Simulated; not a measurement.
# Zn: a line through a two-coordinate scan

Aim: follow the energy of Zn (Fm-3m, No. 225; 1 atom in the cell) along one coordinate, volume per atom, with the other held at length along [111] over the lengths across it = 2.211.

Computed with an electronic-structure code (DFT PBE, scalar-relativistic, plane waves, PAW, unless a step's input says otherwise).

27 further runs of the same task are left out: 27 set aside as unsound or not needed.

## Step 1: The system as given

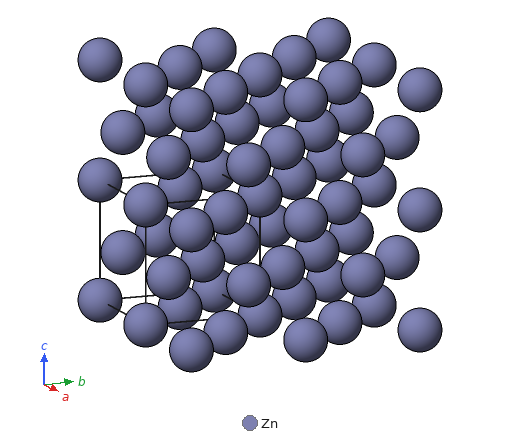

The starting structure, seen slightly off an axis (zinc blue). 2×2×2 cells are drawn. Atoms on the faces are drawn again on the opposite ones. The cell drawn here is the conventional one.

As a file:

```xyz
1
Lattice="0.0000 1.9643 1.9643 1.9643 0.0000 1.9643 1.9643 1.9643 0.0000" Properties=species:S:1:pos:R:3 pbc="T T T"
Zn    0.0000    0.0000    0.0000
```

It goes back to an entry of the Materials Project, which need not be the stable form.

It is the result of an earlier relaxation at this level (volume 15.16 Å³/atom; gap on the mesh: none (metal)).

## Step 2: Plan of the line

The energy is mapped over volume and the cell's shape.

First coordinate, volume per atom: 7 values from 12.73 to 17.59 Å³. Second coordinate, length along [111] over the lengths across it, relative to the cubic cell: 9 values from 0.452 to 2.211.

Nothing else is relaxed (symmetry fixes all fractional coordinates). Energies count from the relaxed crystal. Points are written as (first, second).

## Step 3: Grid point (12.73 Å³, 2.211)

File input.yaml:

```yaml
crystal:
  lattice:
    - [1.148676052, 2.5713612786, 2.5713612786]
    - [2.5713612786, 1.148676052, 2.5713612786]
    - [2.5713612786, 2.5713612786, 1.148676052]
  atoms:
    - { symbol: Zn, position: [0.0, 0.0, 0.0] }
basis:
  ecutwfc: 520.0
kpoints:
  mp_grid: { grid: [22, 22, 22] }
hamiltonian:
  xc: pbe
scf:
  occupations: { method: gaussian, width: 0.15 }
output:
  forces: true
  stress: true
  eigenvalues: true
```

The run is started by

```sh
$ dft run input.yaml --threads 1 --pin off --max-ram 2048MiB --backend cpu --events-out ev --progress --plain --runs-dir out
```

What it wrote:

```text
Warning: RAYON_NUM_THREADS=1 ignored (pool sized by the plan → 1); use --threads N
basis.fft_grid_basis auto: the FFT boxes are laid along the combinations [[1, 0, -1], [0, 1, -1], [0, 0, 1]] of the cell's own vectors, 2.012, 2.012 and 3.814 Å long. The dense box has 15×15×30 points. Along the cell's own vectors, as sized, it would have 30×30×30, 4.00 times as many. Of the 12 symmetry operations that the crystal satisfies within crystal.symmetry.tolerance (time reversal apart; of a slab, those that keep its plane) the dense box along the cell's own vectors carries 12, and the one as laid loses 8 of those. basis.fft_grid_basis: typed keeps the cell's own vectors: state it where this run's energies or levels are differenced outside the engine with another run's, or held beside a run that keeps those vectors.
Engine: dft, aarch64-unknown-linux-gnu
Pseudopotentials: kind: paw
Pseudopotential: Zn, paw, valence charge 12, recommended cutoff 420 eV (normal), Zn.paw
Functional definition: PBE
  parameter kappa = 0.804
  parameter beta = 0.06672455060314922
  exchange = pbe_x(kappa = kappa, mu = beta*pi^2/3)
  correlation = pbe_c(beta = beta)
Crystal: 1 atoms, lattice volume = 12.734 Å³
Basis set: ecut = 520 eV, 343 PW (Γ), FFT grids on a1−a3, a2−a3, a3, exchange–correlation on 30×30×60 points (8 copies of the dense FFT grid, shifted against one another)
Bands: 10, of which v1, the nominal top of the filled ones, is band 6 counted from 1 (5 counted from 0)
Symmetry: 12 space group operations
Space group: R-3m (ITA 166), of the structure as read, at distance tolerance 2.3e-5 Å
k-points: 1024 of 10648
Non-local potential: Zn, projectors of the file, l = 0: 2, l = 1: 2, l = 2: 3, l = 3: 1
PAW form: soft (Blöchl's): semilocal exchange-correlation on the pseudo side does not see the compensation charge
PAW one-centre angular grid: Zn, 590 points (default); XC on 64 Gauss nodes
Initial density: superposition of atomic densities (neutral atoms: chi_scale 0, normalization atom), corrected by the library's trained network
Initial wavefunctions: pseudopotential atomic-orbital guess
Functional: x = pbe(κ = 0.804, μ = 0.2195149727645171), c = pbe(β = 0.06672455060314922)
SCF iter   1: F=—  HF=-3315.784009 eV  |F-HF|=—  |Δ(HF+E_count)|=         —  Δρ=3.89e-3  dr2=1.58e-3  ethr=1.77e-3  ⟨swp⟩=5.2  Hψ=74442  notcnv=0
preconditioner: auto → none  [metal: Δε(μ)=0.023 eV  Ē_g=21.695 eV  σ=0.150 eV  W_gap=0.09  n_scr=2 (ndim 8)  ℏωp=36.0 eV  f_vac=0.000  D(μ)=0.17/eV (n_scr^D=0)  sad-step TF]
SCF iter   2: F=—  HF=-3315.783979 eV  |F-HF|=—  |Δ(HF+E_count)|=   3.03e-5  Δρ=1.93e-3  dr2=5.71e-4  ethr=1.32e-5  ⟨swp⟩=2.1  Hψ=23831  notcnv=0
SCF iter   3: F=—  HF=-3315.783801 eV  |F-HF|=—  |Δ(HF+E_count)|=   1.77e-4  Δρ=7.94e-4  dr2=4.70e-5  ethr=4.76e-6  ⟨swp⟩=2.6  Hψ=16237  notcnv=0
SCF iter   4: F=—  HF=-3315.783816 eV  |F-HF|=—  |Δ(HF+E_count)|=   1.53e-5  Δρ=2.04e-4  dr2=2.11e-6  ethr=3.91e-7  ⟨swp⟩=2.7  Hψ=15973  notcnv=0
SCF iter   5: F=—  HF=-3315.783817 eV  |F-HF|=—  |Δ(HF+E_count)|=   8.86e-7  Δρ=5.08e-5  dr2=1.58e-7  ethr=1.76e-8  ⟨swp⟩=2.1  Hψ=16010  notcnv=0
SCF iter   6: F=-3315.783817 eV  HF=-3315.783817 eV  |F-HF|=7.99e-10  |Δ(HF+E_count)|=   3.91e-8  Δρ=1.22e-5  dr2=8.47e-9  ethr=8.33e-10  ⟨swp⟩=6.0  Hψ=52199  notcnv=0
SCF 1 converged in 6 iterations: F = -3315.783817 eV  dr2 = 8.47e-9
SCF converged after 6 iterations
Free energy (F): -3315.783817 eV
Harris-Foulkes:  -3315.783817 eV  (|F-HF|=7.99e-10)
Internal energy: -3315.781975 eV  (E = F + TS)
E sigma→0 (E₀):  -3315.782896 eV
Entropy (-TS):   -0.001843 eV (-1.843 meV/atom)
Fermi energy:    13.414959 eV
--- Per-component energies (eV) ---
  E_band       = 58.457132
  E_kinetic    = 139.757699
  E_local      = -1862.455704  (includes V_loc(G=0)·N_el)
  E_nonlocal   = 608.747325
  E_hartree    = 806.106823
  E_xc         = -143.322005
  E_vxc        = -59.859332  (∫ρ·V_xc dr)
  E_paw        = -1818.350346  (= ΣΔE_a)
  E_vpaw       = -379.951073  (= ΣTr[D̂ρ^β])
  E_aug_tail   = 0.000012  (compensation charges beyond the density's cutoff)
  E_ewald      = -1046.265778
  E_smearing   = -0.001843  (= −TS)
  E_closure    = -0.000000  (closes the sum)
  Σ components = -3315.783817   (vs F -3315.783817, Δ=0.00e0)
--- Forces (eV/Å), atoms counted from 1 ---
  atom   1  Zn     0.00000000    -0.00000000    -0.00000000
  max |Σ_I F_I| component: 9.86e-32 eV/Å
--- Stress (GPa, compression-positive) ---
      144.684904     -71.978554     -71.978554
      -71.978554     144.684904     -71.978554
      -71.978554     -71.978554     144.684904
  P = ⅓ Tr σ = 144.6849 GPa (1446.849 kbar)
--- Band table (eV; the first three rows and the last of 1024) ---
  k-point 0: bands = ["-0.2641", "3.7011", "3.7011", "3.8635", "5.8678", "5.8678", "12.6681", "18.8760", "42.8319", "46.3704"]
  k-point 1: bands = ["-0.1526", "3.6624", "3.7551", "3.9082", "5.7616", "5.8570", "12.8431", "18.9678", "42.4504", "46.3590"]
  k-point 2: bands = ["0.1718", "3.5578", "3.9142", "4.0414", "5.4763", "5.8254", "13.3331", "19.2474", "41.2302", "46.2636"]
  k-point 1023: bands = ["-0.0240", "3.7007", "3.7007", "5.1513", "5.8691", "5.8691", "7.9978", "28.0979", "32.1724", "42.7344"]
```

It took 9.4 s on 1 thread of Arm Neoverse V2, shared host; peak memory 0.46 GiB.

Energy on the map's scale: 3225 meV/atom.

## Step 4: The run at (13.54 Å³, 2.211)

input.yaml: that of step 3 with these lines changed.

```diff
@@ -2,5 +2,5 @@
   lattice:
-    - [1.148676052, 2.5713612786, 2.5713612786]
-    - [2.5713612786, 1.148676052, 2.5713612786]
-    - [2.5713612786, 2.5713612786, 1.148676052]
+    - [1.1724749016, 2.624636038, 2.624636038]
+    - [2.624636038, 1.1724749016, 2.624636038]
+    - [2.624636038, 2.624636038, 1.1724749016]
   atoms:
```

The run is started by

```sh
$ dft run input.yaml --threads 1 --pin off --max-ram 2048MiB --backend cpu --events-out ev --progress --plain --runs-dir out
```

What it wrote:

```text
[... 30 lines left out ...]
SCF 1 converged in 6 iterations: F = -3316.432512 eV  dr2 = 2.94e-9
SCF converged after 6 iterations
Free energy (F): -3316.432512 eV
Harris-Foulkes:  -3316.432512 eV  (|F-HF|=2.05e-9)
Internal energy: -3316.430046 eV  (E = F + TS)
E sigma→0 (E₀):  -3316.431279 eV
Entropy (-TS):   -0.002466 eV (-2.466 meV/atom)
Fermi energy:    12.403754 eV
--- Per-component energies (eV) ---
  E_band       = 48.988900
  E_kinetic    = 138.593656
  E_local      = -1895.472901  (includes V_loc(G=0)·N_el)
  E_nonlocal   = 608.089638
  E_hartree    = 818.646171
  E_xc         = -142.691094
  E_vxc        = -59.048683  (∫ρ·V_xc dr)
  E_paw        = -1818.566814  (= ΣΔE_a)
  E_vpaw       = -380.462366  (= ΣTr[D̂ρ^β])
  E_aug_tail   = 0.000014  (compensation charges beyond the density's cutoff)
  E_ewald      = -1025.028716
  E_smearing   = -0.002466  (= −TS)
  E_closure    = 0.000000  (closes the sum)
  Σ components = -3316.432512   (vs F -3316.432512, Δ=0.00e0)
--- Forces (eV/Å), atoms counted from 1 ---
  atom   1  Zn    -0.00000000     0.00000000     0.00000000
  max |Σ_I F_I| component: 1.31e-31 eV/Å
--- Stress (GPa, compression-positive) ---
      113.929555     -57.119009     -57.119009
      -57.119009     113.929555     -57.119009
      -57.119009     -57.119009     113.929555
  P = ⅓ Tr σ = 113.9296 GPa (1139.296 kbar)
--- Band table (eV; the first three rows and the last of 1024) ---
  k-point 0: bands = ["-0.7914", "2.9773", "2.9773", "3.1930", "4.9328", "4.9328", "11.7520", "17.6509", "41.1638", "44.3362"]
  k-point 1: bands = ["-0.6856", "2.9425", "3.0265", "3.2338", "4.8397", "4.9231", "11.9128", "17.7409", "40.7412", "44.3187"]
  k-point 2: bands = ["-0.3775", "2.8486", "3.1715", "3.3557", "4.5881", "4.8947", "12.3664", "18.0144", "39.4125", "44.2042"]
  k-point 1023: bands = ["-0.5652", "2.9770", "2.9770", "4.3310", "4.9340", "4.9340", "7.3609", "26.6052", "30.4070", "41.0670"]
```

Run time: 9.6 s. Hardware: 1 thread of Arm Neoverse V2, shared host; peak memory 0.47 GiB.

That is 2576 meV/atom from the zero.

## Step 5: The run at (14.35 Å³, 2.211)

input.yaml: that of step 4 with these lines changed.

```diff
@@ -2,5 +2,5 @@
   lattice:
-    - [1.1724749016, 2.624636038, 2.624636038]
-    - [2.624636038, 1.1724749016, 2.624636038]
-    - [2.624636038, 2.624636038, 1.1724749016]
+    - [1.1953727183, 2.6758937962, 2.6758937962]
+    - [2.6758937962, 1.1953727183, 2.6758937962]
+    - [2.6758937962, 2.6758937962, 1.1953727183]
   atoms:
```

The run is started by

```sh
$ dft run input.yaml --threads 1 --pin off --max-ram 2048MiB --backend cpu --events-out ev --progress --plain --runs-dir out
```

What it wrote:

```text
Warning: RAYON_NUM_THREADS=1 ignored (pool sized by the plan → 1); use --threads N
basis.fft_grid_basis auto: the FFT boxes are laid along the combinations [[1, 0, -1], [0, 1, -1], [0, 0, 1]] of the cell's own vectors, 2.094, 2.094 and 3.969 Å long. The dense box has 16×16×30 points. Along the cell's own vectors, as sized, it would have 30×30×30, 3.52 times as many. Of the 12 symmetry operations that the crystal satisfies within crystal.symmetry.tolerance (time reversal apart; of a slab, those that keep its plane) the dense box along the cell's own vectors carries 12, and the one as laid loses 8 of those. basis.fft_grid_basis: typed keeps the cell's own vectors: state it where this run's energies or levels are differenced outside the engine with another run's, or held beside a run that keeps those vectors.
[... 8 set-up lines as earlier in the session ...]
Crystal: 1 atoms, lattice volume = 14.351 Å³
Basis set: ecut = 520 eV, 393 PW (Γ), FFT grids on a1−a3, a2−a3, a3, exchange–correlation on 32×32×60 points (8 copies of the dense FFT grid, shifted against one another)
Bands: 10, of which v1, the nominal top of the filled ones, is band 6 counted from 1 (5 counted from 0)
[... 1 set-up line as earlier in the session ...]
Space group: R-3m (ITA 166), of the structure as read, at distance tolerance 2.4e-5 Å
k-points: 1024 of 10648
[... 6 set-up lines as earlier in the session ...]
SCF iter   1: F=—  HF=-3316.945189 eV  |F-HF|=—  |Δ(HF+E_count)|=         —  Δρ=3.58e-3  dr2=1.52e-3  ethr=1.77e-3  ⟨swp⟩=5.1  Hψ=72982  notcnv=0
preconditioner: auto → LDOS  [metal: Δε(μ)=0.017 eV  Ē_g=20.267 eV  σ=0.150 eV  W_gap=0.06  n_scr=2 (ndim 8)  ℏωp=34.0 eV  f_vac=0.042  D(μ)=0.26/eV (n_scr^D=2)  β→1.0]
SCF iter   2: F=—  HF=-3316.945852 eV  |F-HF|=—  |Δ(HF+E_count)|=   6.63e-4  Δρ=4.16e-3  dr2=1.30e-3  ethr=1.27e-5  ⟨swp⟩=2.0  Hψ=24677  notcnv=0
SCF iter   3: F=—  HF=-3316.945445 eV  |F-HF|=—  |Δ(HF+E_count)|=   4.07e-4  Δρ=2.26e-3  dr2=3.90e-4  ethr=1.09e-5  ⟨swp⟩=2.0  Hψ=18763  notcnv=0  defer=1
SCF iter   4: F=—  HF=-3316.945238 eV  |F-HF|=—  |Δ(HF+E_count)|=   2.07e-4  Δρ=6.70e-4  dr2=3.66e-5  ethr=3.25e-6  ⟨swp⟩=2.2  Hψ=15347  notcnv=0
SCF iter   5: F=—  HF=-3316.945223 eV  |F-HF|=—  |Δ(HF+E_count)|=   1.49e-5  Δρ=9.09e-5  dr2=6.49e-7  ethr=3.05e-7  ⟨swp⟩=2.0  Hψ=15762  notcnv=0
SCF iter   6: F=-3316.945223 eV  HF=-3316.945223 eV  |F-HF|=5.60e-9  |Δ(HF+E_count)|=   2.04e-7  Δρ=1.14e-5  dr2=1.13e-8  ethr=8.33e-10  ⟨swp⟩=7.1  Hψ=58267  notcnv=0
SCF 1 converged in 6 iterations: F = -3316.945223 eV  dr2 = 1.13e-8
SCF converged after 6 iterations
Free energy (F): -3316.945223 eV
Harris-Foulkes:  -3316.945223 eV  (|F-HF|=5.60e-9)
Internal energy: -3316.942307 eV  (E = F + TS)
E sigma→0 (E₀):  -3316.943765 eV
Entropy (-TS):   -0.002916 eV (-2.916 meV/atom)
Fermi energy:    11.496035 eV
--- Per-component energies (eV) ---
  E_band       = 40.608963
  E_kinetic    = 137.566007
  E_local      = -1926.397051  (includes V_loc(G=0)·N_el)
  E_nonlocal   = 607.682774
  E_hartree    = 830.573969
  E_xc         = -142.111096
  E_vxc        = -58.299880  (∫ρ·V_xc dr)
  E_paw        = -1818.863043  (= ΣΔE_a)
  E_vpaw       = -381.084958  (= ΣTr[D̂ρ^β])
  E_aug_tail   = 0.000036  (compensation charges beyond the density's cutoff)
  E_ewald      = -1005.393903
  E_smearing   = -0.002916  (= −TS)
  E_closure    = 0.000000  (closes the sum)
  Σ components = -3316.945223   (vs F -3316.945223, Δ=0.00e0)
--- Forces (eV/Å), atoms counted from 1 ---
  atom   1  Zn     0.00000000     0.00000000     0.00000000
  max |Σ_I F_I| component: 1.31e-30 eV/Å
--- Stress (GPa, compression-positive) ---
       90.148271     -45.597150     -45.597150
      -45.597150      90.148271     -45.597150
      -45.597150     -45.597150      90.148271
  P = ⅓ Tr σ = 90.1483 GPa (901.483 kbar)
--- Band table (eV; the first three rows and the last of 1024) ---
  k-point 0: bands = ["-1.2421", "2.3353", "2.3353", "2.5904", "4.1059", "4.1059", "10.9428", "16.5679", "39.6479", "42.4902"]
  k-point 1: bands = ["-1.1414", "2.3040", "2.3804", "2.6279", "4.0238", "4.0971", "11.0916", "16.6562", "39.1859", "42.4672"]
  k-point 2: bands = ["-0.8480", "2.2191", "2.5132", "2.7401", "3.8005", "4.0714", "11.5137", "16.9240", "37.7553", "42.3311"]
  k-point 1023: bands = ["-1.0294", "2.3351", "2.3351", "3.6033", "4.1070", "4.1070", "6.7975", "25.2667", "28.8344", "39.5519"]
```

Wall time 10 s (1 thread of Arm Neoverse V2, shared host); peak memory 0.47 GiB.

That is 2064 meV/atom from the zero.

## Step 6: Grid point (15.16 Å³, 2.211)

input.yaml: that of step 5 with these lines changed.

```diff
@@ -2,5 +2,5 @@
   lattice:
-    - [1.1953727183, 2.6758937962, 2.6758937962]
-    - [2.6758937962, 1.1953727183, 2.6758937962]
-    - [2.6758937962, 2.6758937962, 1.1953727183]
+    - [1.2174070103, 2.7252185168, 2.7252185168]
+    - [2.7252185168, 1.2174070103, 2.7252185168]
+    - [2.7252185168, 2.7252185168, 1.2174070103]
   atoms:
```

The run is started by

```sh
$ dft run input.yaml --threads 1 --pin off --max-ram 2048MiB --backend cpu --events-out ev --progress --plain --runs-dir out
```

What it wrote:

```text
Warning: RAYON_NUM_THREADS=1 ignored (pool sized by the plan → 1); use --threads N
basis.fft_grid_basis auto: the FFT boxes are laid along the combinations [[1, 0, -1], [0, 1, -1], [0, 0, 1]] of the cell's own vectors, 2.132, 2.132 and 4.042 Å long. The dense box has 16×16×32 points. Along the cell's own vectors, as sized, it would have 32×32×32, 4.00 times as many. Of the 12 symmetry operations that the crystal satisfies within crystal.symmetry.tolerance (time reversal apart; of a slab, those that keep its plane) the dense box along the cell's own vectors carries 12, and the one as laid loses 8 of those. basis.fft_grid_basis: typed keeps the cell's own vectors: state it where this run's energies or levels are differenced outside the engine with another run's, or held beside a run that keeps those vectors.
[... 8 set-up lines as earlier in the session ...]
Crystal: 1 atoms, lattice volume = 15.159 Å³
Basis set: ecut = 520 eV, 399 PW (Γ), FFT grids on a1−a3, a2−a3, a3, exchange–correlation on 32×32×64 points (8 copies of the dense FFT grid, shifted against one another)
Bands: 10, of which v1, the nominal top of the filled ones, is band 6 counted from 1 (5 counted from 0)
[... 1 set-up line as earlier in the session ...]
Space group: R-3m (ITA 166), of the structure as read, at distance tolerance 2.5e-5 Å
k-points: 1024 of 10648
[... 6 set-up lines as earlier in the session ...]
SCF iter   1: F=—  HF=-3317.351239 eV  |F-HF|=—  |Δ(HF+E_count)|=         —  Δρ=3.75e-3  dr2=1.55e-3  ethr=1.77e-3  ⟨swp⟩=5.3  Hψ=73857  notcnv=0
preconditioner: auto → LDOS  [metal: Δε(μ)=0.030 eV  Ē_g=19.649 eV  σ=0.150 eV  W_gap=0.11  n_scr=2 (ndim 8)  ℏωp=33.0 eV  f_vac=0.094  D(μ)=0.32/eV (n_scr^D=2)  β→1.0]
SCF iter   2: F=—  HF=-3317.351941 eV  |F-HF|=—  |Δ(HF+E_count)|=   7.03e-4  Δρ=4.13e-3  dr2=1.33e-3  ethr=1.30e-5  ⟨swp⟩=2.1  Hψ=24759  notcnv=0
SCF iter   3: F=—  HF=-3317.351582 eV  |F-HF|=—  |Δ(HF+E_count)|=   3.59e-4  Δρ=2.07e-3  dr2=3.53e-4  ethr=1.11e-5  ⟨swp⟩=2.0  Hψ=17930  notcnv=0
SCF iter   4: F=—  HF=-3317.351384 eV  |F-HF|=—  |Δ(HF+E_count)|=   1.98e-4  Δρ=5.83e-4  dr2=3.02e-5  ethr=2.94e-6  ⟨swp⟩=2.1  Hψ=15280  notcnv=0
SCF iter   5: F=—  HF=-3317.351371 eV  |F-HF|=—  |Δ(HF+E_count)|=   1.27e-5  Δρ=8.19e-5  dr2=5.60e-7  ethr=2.52e-7  ⟨swp⟩=2.0  Hψ=15800  notcnv=0
SCF iter   6: F=-3317.351371 eV  HF=-3317.351371 eV  |F-HF|=3.34e-9  |Δ(HF+E_count)|=   1.40e-7  Δρ=1.19e-5  dr2=1.47e-8  ethr=8.33e-10  ⟨swp⟩=7.4  Hψ=59733  notcnv=0
SCF 1 converged in 6 iterations: F = -3317.351371 eV  dr2 = 1.47e-8
SCF converged after 6 iterations
Free energy (F): -3317.351371 eV
Harris-Foulkes:  -3317.351371 eV  (|F-HF|=3.34e-9)
Internal energy: -3317.347860 eV  (E = F + TS)
E sigma→0 (E₀):  -3317.349616 eV
Entropy (-TS):   -0.003511 eV (-3.511 meV/atom)
Fermi energy:    10.678307 eV
--- Per-component energies (eV) ---
  E_band       = 33.147720
  E_kinetic    = 136.655629
  E_local      = -1955.388256  (includes V_loc(G=0)·N_el)
  E_nonlocal   = 607.469598
  E_hartree    = 841.905595
  E_xc         = -141.577024
  E_vxc        = -57.607412  (∫ρ·V_xc dr)
  E_paw        = -1819.216501  (= ΣΔE_a)
  E_vpaw       = -381.786208  (= ΣTr[D̂ρ^β])
  E_aug_tail   = 0.000013  (compensation charges beyond the density's cutoff)
  E_ewald      = -987.196913
  E_smearing   = -0.003511  (= −TS)
  E_closure    = 0.000000  (closes the sum)
  Σ components = -3317.351371   (vs F -3317.351371, Δ=0.00e0)
--- Forces (eV/Å), atoms counted from 1 ---
  atom   1  Zn     0.00000000     0.00000000     0.00000000
  max |Σ_I F_I| component: 4.21e-30 eV/Å
--- Stress (GPa, compression-positive) ---
       71.614068     -36.594820     -36.594820
      -36.594820      71.614068     -36.594820
      -36.594820     -36.594820      71.614068
  P = ⅓ Tr σ = 71.6141 GPa (716.141 kbar)
--- Band table (eV; the first three rows and the last of 1024) ---
  k-point 0: bands = ["-1.6307", "1.7621", "1.7621", "2.0467", "3.3705", "3.3705", "10.2242", "15.6063", "38.2648", "40.8094"]
  k-point 1: bands = ["-1.5346", "1.7338", "1.8036", "2.0814", "3.2976", "3.3625", "10.3627", "15.6928", "37.7644", "40.7809"]
  k-point 2: bands = ["-1.2546", "1.6567", "1.9257", "2.1853", "3.0982", "3.3391", "10.7576", "15.9553", "36.2375", "40.6192"]
  k-point 1023: bands = ["-1.4309", "1.7619", "1.7619", "2.9544", "3.3715", "3.3715", "6.2972", "24.0618", "27.4266", "38.1694"]
```

Wall time 10 s (1 thread of Arm Neoverse V2, shared host); peak memory 0.49 GiB.

On the map this point reads 1657 meV/atom.

[end of part 1 of 2]
